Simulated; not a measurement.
# Dopants and impurities in Ge₃N₄

Foreign atoms in Ge₃N₄ (P6₃/m): Ga on a Ge site (Ga_Ge); Bi on a Ge site (Bi_Ge); Mo on a Ge site (Mo_Ge); Ru on a Ge site (Ru_Ge); Na on a Ge site (Na_Ge); Au on a Ge site (Au_Ge). All were run with PBEsol. Each line is the lowest formation energy of one defect, its slope the charge, its dots the transition levels. Chemical potentials are those of the pure elements.

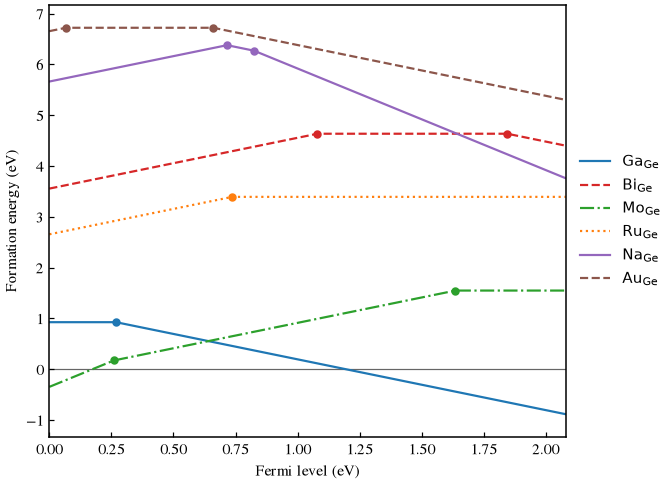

Ga_Ge is an acceptor with its level in the gap, 0.27 eV above the valence edge. Mo_Ge and Ru_Ge are donors with their level in the gap; Mo_Ge has the shallowest, 0.44 eV below the conduction edge. Na_Ge can act either way, depending on the Fermi level.

```
defect  charge states  transition levels above the valence edge (eV)
 Ga_Ge        0 to −1                                   0/−1 at 0.27
 Bi_Ge       +1 to −1                  +1/0 at 1.08 and 0/−1 at 1.84
 Mo_Ge        +2 to 0                 +2/+1 at 0.26 and +1/0 at 1.64
 Ru_Ge        +1 to 0                                   +1/0 at 0.74
 Na_Ge       +1 to −2                +1/−1 at 0.72 and −1/−2 at 0.82
 Au_Ge       +1 to −1                  +1/0 at 0.07 and 0/−1 at 0.66
```

Charged states carry finite-size corrections of up to 1.45 eV. Levels within about 0.2 eV of a band edge can't be told from shallow ones in a cell of 56 atoms. The gap of 2.08 eV is that of PBEsol, which is as a rule too small; with a hybrid functional levels can move by several tenths of an eV too. The host's structure is taken as given; whether Ge₃N₄ has it at room conditions isn't tested. Compounds of the foreign elements can set lower chemical potentials, which raises each defect's energy by an amount of its own and leaves its levels alone; so compare slopes and levels rather than heights.

Values given without a source come from calculations.

Measured cost of this study's runs, whether or not they are used above, on shared hosts:

| run | level | formula | atoms | charge | k-mesh | cutoff | hardware | runs | wall time |
| --- | --- | --- | --- | --- | --- | --- | --- | --- | --- |
| relaxation of atoms | PBEsol | GaGe23N32; Ge3N4; Ge23BiN32 | 28 to 56 | -1 to +1 | 1×1×1 to 1×1×2 | 420 eV | 4 threads of Arm Neoverse V2 | 6 | 8.8 to 89 s each |
| relaxation of atoms | PBEsol, spin-polarised | GaGe23N32; Ge23BiN32 | 56 | 0 to +1 | 1×1×1 | 420 eV | 4 threads of Arm Neoverse V2 | 4 | 2.4 to 4.4 min each |
| SCF and bands | PBEsol | Ge3N4 | 14 | 0 | 4×4×9 | 420 eV | 4 threads of Arm Neoverse V2 | 4 | 78 to 90 s each |
| SCF, from a saved state | PBEsol | GaGe23N32; Ge23BiN32 | 56 | -1 to +1 | 2×2×2 | 420 eV | 4 threads of Arm Neoverse V2 | 4 | 66 to 86 s each |
| SCF, from a saved state | PBEsol, spin-polarised | GaGe23N32; Ge23BiN32 | 56 | 0 | 2×2×2 | 420 eV | 4 threads of Arm Neoverse V2 | 6 | 2.3 to 3.1 min each |
| SCF and fields at the nuclei, from a saved state | PBEsol, spin-polarised | GaGe23N32; Ge23BiN32 | 56 | 0 to +1 | 2×2×2 | 420 eV | 4 threads of Arm Neoverse V2 | 4 | 2.4 to 2.6 min each |
| SCF | PBEsol | Ge3N4 | 28 | 0 | 2×2×4 | 420 eV | 4 threads of Arm Neoverse V2 | 2 | 17 to 18 s each |
| place-levels (post-processing) | PBEsol | GaGe23N32; Ge23BiN32 | 56 | 0 | – | – | 4 threads of Arm Neoverse V2 | 2 | 0.41 s each |
| relaxation of atoms | PBEsol, spin-polarised | Ge23MoN32; NaGe23N32; Ge23AuN32 | 56 | -2 to +1 | 1×1×1 | 420 eV | 4 threads of Arm Neoverse V1 | 14 | 2.4 to 9.8 min each |
| relaxation of atoms | PBEsol | various | 28 to 56 | -1 to +2 | 1×1×1 to 1×1×2 | 420 eV | 4 threads of Arm Neoverse V1 | 9 | 9.7 s to 7.2 min each |
| SCF and bands | PBEsol | Ge3N4 | 14 | 0 | 4×4×9 | 420 eV | 4 threads of Arm Neoverse V1 | 6 | 80 to 90 s each |
| SCF and fields at the nuclei, from a saved state | PBEsol, spin-polarised | Ge23MoN32; NaGe23N32; Ge23AuN32 | 56 | -2 to +1 | 2×2×2 | 420 eV | 4 threads of Arm Neoverse V1 | 14 | 2.4 to 3.6 min each |
| SCF, from a saved state | PBEsol | Ge23MoN32; NaGe23N32; Ge23AuN32 | 56 | -1 to +2 | 2×2×2 | 420 eV | 4 threads of Arm Neoverse V1 | 10 | 70 s to 2 min each |
| SCF | PBEsol | Ge3N4 | 28 | 0 | 2×2×4 | 420 eV | 4 threads of Arm Neoverse V1 | 3 | 18 s each |
| place-levels (post-processing) | PBEsol | Ge23MoN32; NaGe23N32; Ge23AuN32 | 56 | 0 | – | – | 4 threads of Arm Neoverse V1 | 3 | 0.74 to 0.81 s each |
| relaxation of atoms | PBEsol, spin-polarised | Ge23RuN32 | 56 | -1 to +1 | 1×1×1 | 420 eV | 4 threads of Intel Xeon Platinum 8259CL at 2.50GHz (Skylake/Cascade Lake) | 7 | 2.2 to 7 min each |
| relaxation of atoms | PBEsol | Ge23RuN32; Ge3N4 | 28 to 56 | 0 | 1×1×1 to 1×1×2 | 420 eV | 4 threads of Intel Xeon Platinum 8259CL at 2.50GHz (Skylake/Cascade Lake) | 2 | 12 s to 1.7 min each |
| SCF and bands | PBEsol | Ge3N4 | 14 | 0 | 4×4×9 | 420 eV | 4 threads of Intel Xeon Platinum 8259CL at 2.50GHz (Skylake/Cascade Lake) | 2 | 88 to 98 s each |
| SCF and fields at the nuclei, from a saved state | PBEsol, spin-polarised | Ge23RuN32 | 56 | -1 to +1 | 2×2×2 | 420 eV | 4 threads of Intel Xeon Platinum 8259CL at 2.50GHz (Skylake/Cascade Lake) | 7 | 2.3 to 3.1 min each |
| SCF, from a saved state | PBEsol | Ge23RuN32 | 56 | 0 | 2×2×2 | 420 eV | 4 threads of Intel Xeon Platinum 8259CL at 2.50GHz (Skylake/Cascade Lake) | 6 | 75 to 93 s each |
| SCF | PBEsol | Ge3N4 | 28 | 0 | 2×2×4 | 420 eV | 4 threads of Intel Xeon Platinum 8259CL at 2.50GHz (Skylake/Cascade Lake) | 1 | 19 s |
| place-levels (post-processing) | PBEsol | Ge23RuN32 | 56 | 0 | – | – | 4 threads of Intel Xeon Platinum 8259CL at 2.50GHz (Skylake/Cascade Lake) | 1 | 1.4 s |
| SCF, from a saved state | PBEsol, spin-polarised | NaGe23N32; Ge23AuN32 | 56 | 0 | 2×2×2 | 420 eV | 4 threads of Arm Neoverse V1 | 10 | 2.7 to 6.7 min each |

Each time is that of one step. Some steps read the files of earlier runs, which need not all be listed here.
